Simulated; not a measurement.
# How the valence spectrum of MoS₂ changes with photon energy

MoS₂ (space group P6₃/mmc, No. 194); a = 3.169 Å and c = 12.324 Å. A PBEsol calculation by the program (a plane-wave cutoff of 420 eV and 12 × 12 × 4 k-points); the density of states was taken on 18 × 18 × 4 k-points. Each shell's density of states is weighted with its atomic cross section and broadened (Gaussian of 0.35 eV, Lorentzian of 0.05 eV).

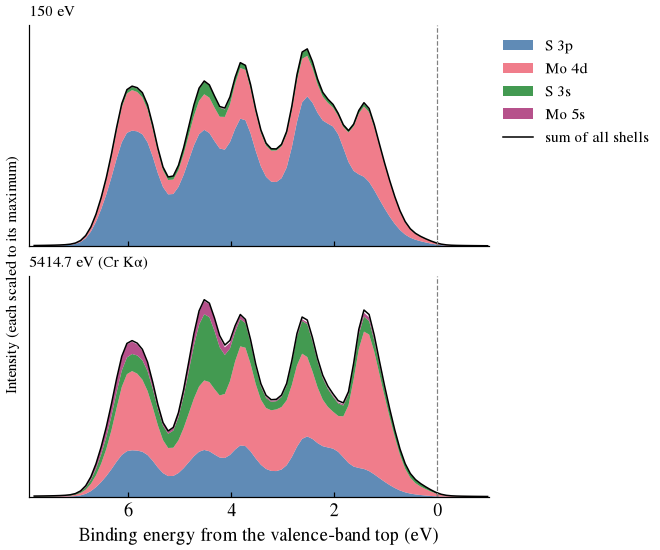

At 150 eV the plotted intensity is mainly S 3p (70 %) with Mo 4d (27 %). At 5414.7 eV the plotted intensity is a mix of Mo 4d (51 %), S 3p (28 %) and S 3s (17 %). The share of Mo 4d grows the most on going to the higher photon energy. Between 150 and 5414.7 eV the cross section per electron falls by a factor of 20000 for S 3p and of 4200 for Mo 4d. Another strong line lies outside the plot: S 3s at 12.8 eV.

Measured spectra hold satellites and a background too, and their peaks are shifted by self-energy effects.

Cost of the run (SCF and DOS, PBEsol, MoS2, 6 atoms, k-mesh 12×12×4, cutoff 420 eV, dense mesh 18×18×4): 22 s of wall time on 4 threads of Intel Xeon at 2.50GHz (Skylake/Cascade Lake), shared host.
